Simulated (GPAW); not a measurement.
## Cost against accuracy in the optics of LiH

Aim: to see which settings the spectrum of LiH depends on, and what each costs. The cell comes from an older database entry, whose edges can differ from later determinations, mostly by under a per cent.

Calculated with GPAW 26.7.0; DFT, PBE, plane-wave PAW (GPAW data sets), scalar-relativistic, RPA, optical limit.

The database entry behind the starting cell differs from later determinations by our own check (the deuteride, about 0.2 % short), so it need not match the best structure at ambient conditions.

## (1) Set-up

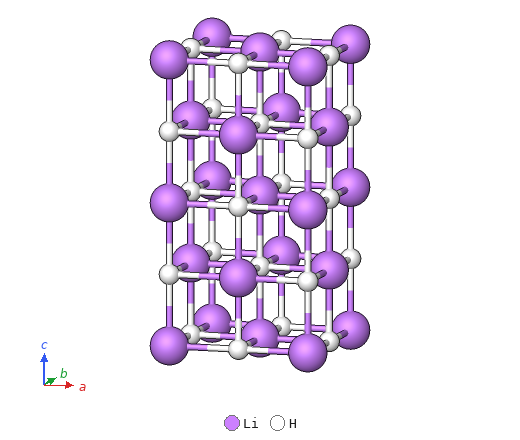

The starting structure, seen slightly off an axis (lithium purple, hydrogen white). 1×1×2 cells are drawn. This picture shows the conventional cell, with its axes. Some periodic images of atoms are drawn too.

Coordinates:

```cif
data_structure
_symmetry_space_group_name_H-M 'Fm-3m'
_symmetry_Int_Tables_number 225
_cell_length_a 4.0735
_cell_length_b 4.0735
_cell_length_c 4.0735
_cell_angle_alpha 90.000
_cell_angle_beta 90.000
_cell_angle_gamma 90.000
_cell_volume 67.59
loop_
_atom_site_label
_atom_site_type_symbol
_atom_site_symmetry_multiplicity
_atom_site_Wyckoff_symbol
_atom_site_fract_x
_atom_site_fract_y
_atom_site_fract_z
_atom_site_occupancy
Li1 Li 4 a 0.00000 0.00000 0.00000 1
H1 H 4 b 0.50000 0.00000 0.00000 1
```

## (2) Bands for the response

At the fixed density, many empty bands are solved on the mesh of the response, since the spectrum sums over them.

This step: DFT, PBE, plane-wave PAW (GPAW data sets), scalar-relativistic, bands at fixed density (GPAW 26.7.0).

nscf.py reads:

```python
from ase.dft.bandgap import bandgap
from gpaw import GPAW, FermiDirac

calc = GPAW('gs.gpw').fixed_density(kpts={'size': (15, 15, 15), 'gamma': True}, nbands=23, convergence={'bands': 17},
                                    occupations=FermiDirac(0.001), txt='nscf.txt')
print('gap (eV)', bandgap(calc, output=None)[0])
print('direct gap (eV)', bandgap(calc, direct=True, output=None)[0])
print('top band over the Fermi level (eV)', min(calc.get_eigenvalues(kpt=k)[16] for k in range(len(calc.get_ibz_k_points()))) - calc.get_fermi_level())
calc.write('full.gpw', mode='all')
```

The run is started by

```console
OMP_NUM_THREADS=1 python nscf.py
```

Numbers of over 12 decimals in the logs are rounded to 6 here.

Log:

```text
Diagonalizing LCAO Hamiltonian
Converting LCAO to pw mode
convergence criteria:
- Maximum integral of absolute [eigenst]ate change: 4e-08 eV^2 / valence electron
maximum number of iterations: 150

SCF iterations
|iter     |      energy | eigst |  dens |
|iter:   1||             | +4.01 |       |
|iter:   2||             | +2.15 |       |
|iter:   3||             | -0.59 |       |
|iter:   4||             | -2.58 |       |
|iter:   5||             | -4.59 |       |
|iter:   6||             | -5.93 |       |
|iter:   7||             | -6.76 |       |
|iter:   8||             | -7.48c|       |
SCF steps: 8
  __  _  _
 | _ |_)|_||  |
 |__||  | ||/\| - 26.7.0

Versions:
  Python: 3.12.14
  ASE:    3.29.0
  Numpy:  2.5.5
  Scipy:  1.18.1
  Libxc:  7.0.0

Input parameters:
  mode=PW(ecut=500.0),
  convergence={'bands': 17},
  gpts=array([15, 15, 15]),
  kpts=MonkhorstPack(size=(15, 15, 15), gamma=True),
  maxiter=150,
  nbands=23,
  occupations=Occupations(name='fermi-dirac', width=0.001, fixmagmom=False),
  parallel={},
  xc=XC(name='PBE')

--- standard output ---
gap (eV) 3.097547
direct gap (eV) 3.097547
top band over the Fermi level (eV) 42.748231
```

Elapsed: 17 s, on 1 thread of Arm Neoverse V1, shared host; peak memory 0.14 GiB.

Numbers from this step:

| Quantity | Value |
| --- | --- |
| gap on the k-mesh | 3.098 eV |
| direct gap on the mesh | 3.098 eV |

## (3) Dielectric function, RPA

Local fields let the induced charge screen the field inside the cell, which as a rule lowers ε, most along directions where the density is uneven.

This step: DFT, PBE, plane-wave PAW (GPAW data sets), scalar-relativistic, RPA, optical limit (GPAW 26.7.0).

df.py reads:

```python
from gpaw.response.df import DielectricFunction

df = DielectricFunction('full.gpw', frequencies={'type': 'nonlinear', 'domega0': 0.03, 'omega2': 8},
                        ecut=50,
                        eta=0.15,
                        nbands=17,
                        txt='df.txt')
for direction in ['x']:
    df.get_dielectric_function(xc='RPA', direction=direction, filename=f'df_{direction}.csv')
```

The run is started by

```console
OMP_NUM_THREADS=1 python df.py
```

Log:

```text
Using integrator: PointIntegrator
NonLinearFrequencyDescriptor(from 0.000 to 67.765 eV, 502 points)
Nonperiodic BCs:  [False False False]
Using integrator: PointIntegrator
NonLinearFrequencyDescriptor(from 0.000 to 67.765 eV, 502 points)
Nonperiodic BCs:  [False False False]

Calculating chi0 body with:
    Ground state adapter containing:
    Number of spins: 1
    Number of kpoints: 3375
    Number of irreducible kpoints: 120
    Number of completely occupied states: 1
    Number of partially occupied states: 1

    Linear response parametrization:
    q_c: [0.0, 0.0, 0.0]
[...]
Calculating chi0 optical extensions with:
    Ground state adapter containing:
    Number of spins: 1
    Number of kpoints: 3375
    Number of irreducible kpoints: 120
    Number of completely occupied states: 1
    Number of partially occupied states: 1

    Linear response parametrization:
    Number of frequency points: 502
    Planewave cutoff: 50.0
    Number of bands: 17
    Number of planewaves: 15
    Broadening (eta): 0.15
Integrating chi0 head and wings.

Symmetries of q_c:
    Direct symmetries (Uq -> q): 48
    Indirect symmetries (TUq -> q): 0
In total 48 allowed symmetries.

120 groups of equivalent kpoints. 96.444444% reduction.

Integral kind: spectral function wings
```

Run time: 3.1 s. Hardware: 1 thread; peak memory 0.15 GiB.

Read-outs, printed or worked out from the files:

```
electronic dielectric constant ε∞, mean over x, y and z (by symmetry where fewer were run) : 3.880
main peak of Im epsilon, first axis                                                        : 7.195 eV
```

The Im ε, E ∥ x has structure finer than the step of the table below, so its rows give means over 1 eV, whole bins alone (the curve runs from 0 to 14.0 eV). Peaks (eV: height): 4.3: 3.79, 5.2: 4.28, 7.2: 5.62, 8.1: 4.46.

Values under the direct gap are tails of Lorentzian lines. Im ε, E ∥ x against photon energy; means over each step:

| photon energy (eV) | Im ε, E ∥ x |
| --- | --- |
| 1 | 0.0366 |
| 2 | 0.122 |
| 3 | 1.25 |
| 4 | 3.31 |
| 5 | 3.27 |
| 6 | 3.74 |
| 7 | 4.75 |
| 8 | 3.71 |
| 9 | 2.13 |
| 10 | 1.38 |
| 11 | 1.06 |
| 12 | 0.977 |
| 13 | 0.803 |

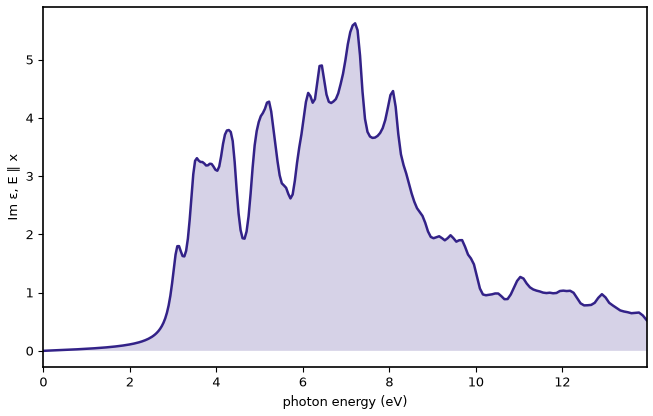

Im ε, E ∥ x, plotted against photon energy.

## (4) Scissors of 0.4 eV

The gap is opened by hand; the transitions move up and the static response falls.

Changes to df.py since step 3:

```diff
@@ -6,2 +6,3 @@
                         nbands=17,
+                        eshift=0.4,
                         txt='df.txt')
```

The run is started by

```console
OMP_NUM_THREADS=1 python df.py
```

Log:

```text
Using integrator: PointIntegrator
NonLinearFrequencyDescriptor(from 0.000 to 67.765 eV, 502 points)
Nonperiodic BCs:  [False False False]
Using integrator: PointIntegrator
NonLinearFrequencyDescriptor(from 0.000 to 67.765 eV, 502 points)
Nonperiodic BCs:  [False False False]

Calculating chi0 body with:
    Ground state adapter containing:
    Number of spins: 1
    Number of kpoints: 3375
    Number of irreducible kpoints: 120
    Number of completely occupied states: 1
    Number of partially occupied states: 1

    Linear response parametrization:
    q_c: [0.0, 0.0, 0.0]
[...]
Calculating chi0 optical extensions with:
    Ground state adapter containing:
    Number of spins: 1
    Number of kpoints: 3375
    Number of irreducible kpoints: 120
    Number of completely occupied states: 1
    Number of partially occupied states: 1

    Linear response parametrization:
    Number of frequency points: 502
    Planewave cutoff: 50.0
    Number of bands: 17
    Number of planewaves: 15
    Broadening (eta): 0.15
Integrating chi0 head and wings.

Symmetries of q_c:
    Direct symmetries (Uq -> q): 48
    Indirect symmetries (TUq -> q): 0
In total 48 allowed symmetries.

120 groups of equivalent kpoints. 96.444444% reduction.

Integral kind: spectral function wings
```

Wall time 3 s (1 thread); peak memory 0.15 GiB.

This step gave:

| Item | Value |
| --- | --- |
| electronic dielectric constant ε∞, mean over x, y and z (by symmetry where fewer were run) | 3.696 |
| main peak of Im epsilon, first axis | 7.596 eV |

The Im ε has structure finer than the step of the table below, so its rows give means over 1 eV, whole bins alone (the curve runs from 0 to 14.0 eV). Peaks (eV: height): base run 4.3: 3.79, 5.2: 4.28, 7.2: 5.62, 8.1: 4.46; scissors of 0.4 eV 4.7: 3.80, 5.6: 4.30, 6.8: 4.93, 7.6: 5.63, 8.5: 4.45.

The runs together. Im ε against photon energy; means over each step:

| photon energy (eV) | base run | scissors of 0.4 eV |
| --- | --- | --- |
| 1 | 0.0366 | 0.0275 |
| 2 | 0.122 | 0.0783 |
| 3 | 1.25 | 0.500 |
| 4 | 3.31 | 2.76 |
| 5 | 3.27 | 3.16 |
| 6 | 3.74 | 3.44 |
| 7 | 4.75 | 4.59 |
| 8 | 3.71 | 4.33 |
| 9 | 2.13 | 2.72 |
| 10 | 1.38 | 1.77 |
| 11 | 1.06 | 1.02 |
| 12 | 0.977 | 1.05 |
| 13 | 0.803 | 0.891 |

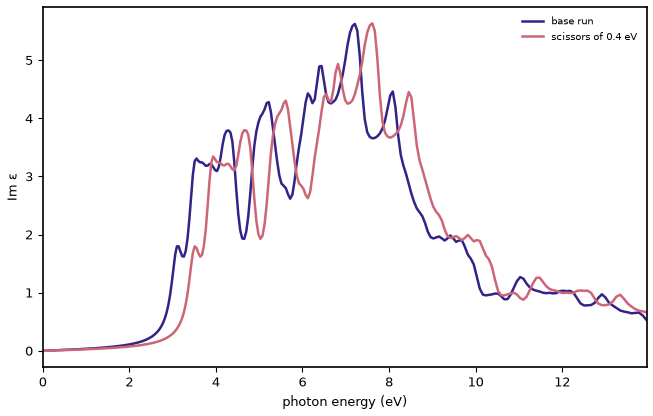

Im ε against photon energy.

ε∞ goes from 3.88 to 3.70 and the main peak goes from 7.19 to 7.60 eV, at about the same cost with the bands' step included (this step alone took 3 s, against 3.1 s).

## (5) Scissors of 0.8 eV

A scissors shift moves all empty bands up rigidly, as a cheap stand-in for the quasiparticle correction.

Changes to df.py since step 4:

```diff
@@ -6,3 +6,3 @@
                         nbands=17,
-                        eshift=0.4,
+                        eshift=0.8,
                         txt='df.txt')
```

The run is started by

```console
OMP_NUM_THREADS=1 python df.py
```

Log:

```text
Using integrator: PointIntegrator
NonLinearFrequencyDescriptor(from 0.000 to 67.765 eV, 502 points)
Nonperiodic BCs:  [False False False]
Using integrator: PointIntegrator
NonLinearFrequencyDescriptor(from 0.000 to 67.765 eV, 502 points)
Nonperiodic BCs:  [False False False]

Calculating chi0 body with:
    Ground state adapter containing:
    Number of spins: 1
    Number of kpoints: 3375
    Number of irreducible kpoints: 120
    Number of completely occupied states: 1
    Number of partially occupied states: 1

    Linear response parametrization:
    q_c: [0.0, 0.0, 0.0]
[...]
Calculating chi0 optical extensions with:
    Ground state adapter containing:
    Number of spins: 1
    Number of kpoints: 3375
    Number of irreducible kpoints: 120
    Number of completely occupied states: 1
    Number of partially occupied states: 1

    Linear response parametrization:
    Number of frequency points: 502
    Planewave cutoff: 50.0
    Number of bands: 17
    Number of planewaves: 15
    Broadening (eta): 0.15
Integrating chi0 head and wings.

Symmetries of q_c:
    Direct symmetries (Uq -> q): 48
    Indirect symmetries (TUq -> q): 0
In total 48 allowed symmetries.

120 groups of equivalent kpoints. 96.444444% reduction.

Integral kind: spectral function wings
```

Elapsed: 2.9 s, on 1 thread; peak memory 0.15 GiB.

Read-outs, printed or worked out from the files:

| Property | Result |
| --- | --- |
| electronic dielectric constant ε∞, mean over x, y and z (by symmetry where fewer were run) | 3.537 |
| main peak of Im epsilon, first axis | 7.997 eV |

The Im ε has structure finer than the step of the table below, so its rows give means over 1 eV, whole bins alone (the curve runs from 0 to 14.0 eV). Peaks (eV: height): base run 4.3: 3.79, 5.2: 4.28, 7.2: 5.62, 8.1: 4.46; scissors of 0.8 eV 5.1: 3.81, 6.0: 4.29, 7.2: 4.95, 8.0: 5.63, 8.9: 4.46.

The runs together. Table of Im ε by photon energy; means over each step:

| photon energy (eV) | base run | scissors of 0.8 eV |
| --- | --- | --- |
| 1 | 0.0366 | 0.0213 |
| 2 | 0.122 | 0.0558 |
| 3 | 1.25 | 0.174 |
| 4 | 3.31 | 1.85 |
| 5 | 3.27 | 3.09 |
| 6 | 3.74 | 3.43 |
| 7 | 4.75 | 4.07 |
| 8 | 3.71 | 4.64 |
| 9 | 2.13 | 3.50 |
| 10 | 1.38 | 2.01 |
| 11 | 1.06 | 1.20 |
| 12 | 0.977 | 1.08 |
| 13 | 0.803 | 0.944 |

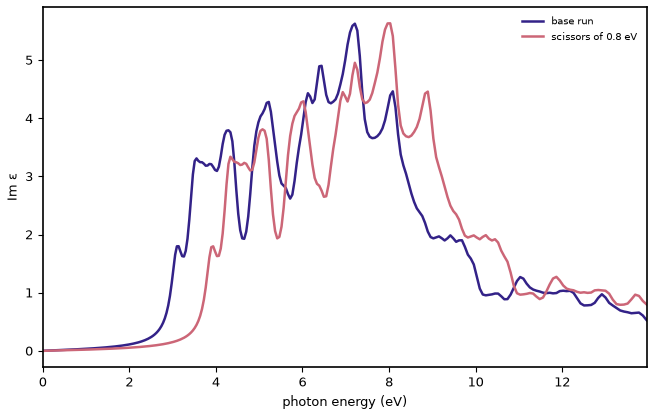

Im ε, plotted against photon energy.

ε∞ goes from 3.88 to 3.54 and the main peak goes from 7.19 to 8.00 eV, at about the same cost with the bands' step included (this step alone took 2.9 s, against 3.1 s).

## (6) Scissors of 1.2 eV

Changes to df.py since step 5:

```diff
@@ -6,3 +6,3 @@
                         nbands=17,
-                        eshift=0.8,
+                        eshift=1.2,
                         txt='df.txt')
```

The run is started by

```console
OMP_NUM_THREADS=1 python df.py
```

Log:

```text
Using integrator: PointIntegrator
NonLinearFrequencyDescriptor(from 0.000 to 67.765 eV, 502 points)
Nonperiodic BCs:  [False False False]
Using integrator: PointIntegrator
NonLinearFrequencyDescriptor(from 0.000 to 67.765 eV, 502 points)
Nonperiodic BCs:  [False False False]

Calculating chi0 body with:
    Ground state adapter containing:
    Number of spins: 1
    Number of kpoints: 3375
    Number of irreducible kpoints: 120
    Number of completely occupied states: 1
    Number of partially occupied states: 1

    Linear response parametrization:
    q_c: [0.0, 0.0, 0.0]
[...]
Calculating chi0 optical extensions with:
    Ground state adapter containing:
    Number of spins: 1
    Number of kpoints: 3375
    Number of irreducible kpoints: 120
    Number of completely occupied states: 1
    Number of partially occupied states: 1

    Linear response parametrization:
    Number of frequency points: 502
    Planewave cutoff: 50.0
    Number of bands: 17
    Number of planewaves: 15
    Broadening (eta): 0.15
Integrating chi0 head and wings.

Symmetries of q_c:
    Direct symmetries (Uq -> q): 48
    Indirect symmetries (TUq -> q): 0
In total 48 allowed symmetries.

120 groups of equivalent kpoints. 96.444444% reduction.

Integral kind: spectral function wings
```

Run time: 3 s. Hardware: 1 thread; peak memory 0.15 GiB.

Numbers from this step:

| Item | Value |
| --- | --- |
| electronic dielectric constant ε∞, mean over x, y and z (by symmetry where fewer were run) | 3.398 |
| main peak of Im epsilon, first axis | 8.386 eV |

The Im ε has structure finer than the step of the table below, so its rows give means over 0.5 eV, whole bins alone (the curve runs from 0 to 14.0 eV). Peaks (eV: height): base run 4.29: 3.79, 5.22: 4.28, 7.21: 5.62, 8.09: 4.46; scissors of 1.2 eV 5.47: 3.81, 6.39: 4.33, 8.39: 5.66, 9.28: 4.50.

The runs together. Table of Im ε by photon energy; means over each step:

| photon energy (eV) | base run | scissors of 1.2 eV |
| --- | --- | --- |
| 0.5 | 0.0163 | 0.00803 |
| 1.0 | 0.0356 | 0.0168 |
| 1.5 | 0.0632 | 0.0274 |
| 2.0 | 0.113 | 0.0414 |
| 2.5 | 0.255 | 0.0621 |
| 3.0 | 1.21 | 0.0982 |
| 3.5 | 2.76 | 0.183 |
| 4.0 | 3.30 | 0.671 |
| 4.5 | 2.76 | 2.16 |
| 5.0 | 3.73 | 3.22 |
| 5.5 | 3.14 | 3.35 |
| 6.0 | 3.76 | 2.90 |
| 6.5 | 4.50 | 3.74 |
| 7.0 | 5.03 | 3.14 |
| 7.5 | 4.13 | 4.54 |
| 8.0 | 4.03 | 4.57 |
| 8.5 | 2.80 | 4.91 |
| 9.0 | 2.03 | 3.90 |
| 9.5 | 1.91 | 3.48 |
| 10.0 | 1.33 | 2.25 |
| 10.5 | 0.949 | 1.96 |
| 11.0 | 1.14 | 1.69 |
| 11.5 | 1.02 | 1.01 |
| 12.0 | 1.02 | 1.04 |
| 12.5 | 0.834 | 1.11 |
| 13.0 | 0.865 | 1.02 |
| 13.5 | 0.672 | 0.942 |

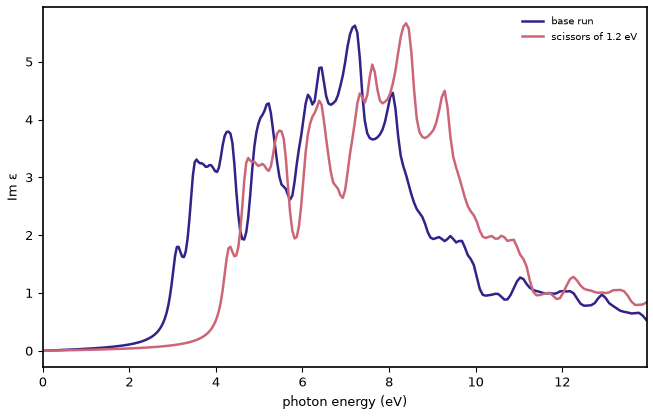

Im ε, plotted against photon energy.

ε∞ goes from 3.88 to 3.40 and the main peak goes from 7.19 to 8.39 eV, at about the same cost with the bands' step included (this step alone took 3 s, against 3.1 s).

## (7) Scissors of 1.6 eV

Changes to df.py since step 6:

```diff
@@ -6,3 +6,3 @@
                         nbands=17,
-                        eshift=1.2,
+                        eshift=1.6,
                         txt='df.txt')
```

The run is started by

```console
OMP_NUM_THREADS=1 python df.py
```

Log:

```text
Using integrator: PointIntegrator
NonLinearFrequencyDescriptor(from 0.000 to 67.765 eV, 502 points)
Nonperiodic BCs:  [False False False]
Using integrator: PointIntegrator
NonLinearFrequencyDescriptor(from 0.000 to 67.765 eV, 502 points)
Nonperiodic BCs:  [False False False]

Calculating chi0 body with:
    Ground state adapter containing:
    Number of spins: 1
    Number of kpoints: 3375
    Number of irreducible kpoints: 120
    Number of completely occupied states: 1
    Number of partially occupied states: 1

    Linear response parametrization:
    q_c: [0.0, 0.0, 0.0]
[...]
Calculating chi0 optical extensions with:
    Ground state adapter containing:
    Number of spins: 1
    Number of kpoints: 3375
    Number of irreducible kpoints: 120
    Number of completely occupied states: 1
    Number of partially occupied states: 1

    Linear response parametrization:
    Number of frequency points: 502
    Planewave cutoff: 50.0
    Number of bands: 17
    Number of planewaves: 15
    Broadening (eta): 0.15
Integrating chi0 head and wings.

Symmetries of q_c:
    Direct symmetries (Uq -> q): 48
    Indirect symmetries (TUq -> q): 0
In total 48 allowed symmetries.

120 groups of equivalent kpoints. 96.444444% reduction.

Integral kind: spectral function wings
```

Elapsed: 2.8 s, on 1 thread; peak memory 0.15 GiB.

Read-outs, printed or worked out from the files:

| Quantity | Value |
| --- | --- |
| electronic dielectric constant ε∞, mean over x, y and z (by symmetry where fewer were run) | 3.276 |
| main peak of Im epsilon, first axis | 8.792 eV |

[end of part 1 of 2]

[Machine, clock and banner lines and Python warnings are left out of the logs.]

[Logs are printed without paths, hosts, clocks, repeated set-up lines and the standing remarks that a program may print on its own settings, such as how far it seeks lower states.]

[Hosts, paths, dates, database ids (printed as entryN), source tags and the programs' standing remarks are cut or masked in the printed files.]
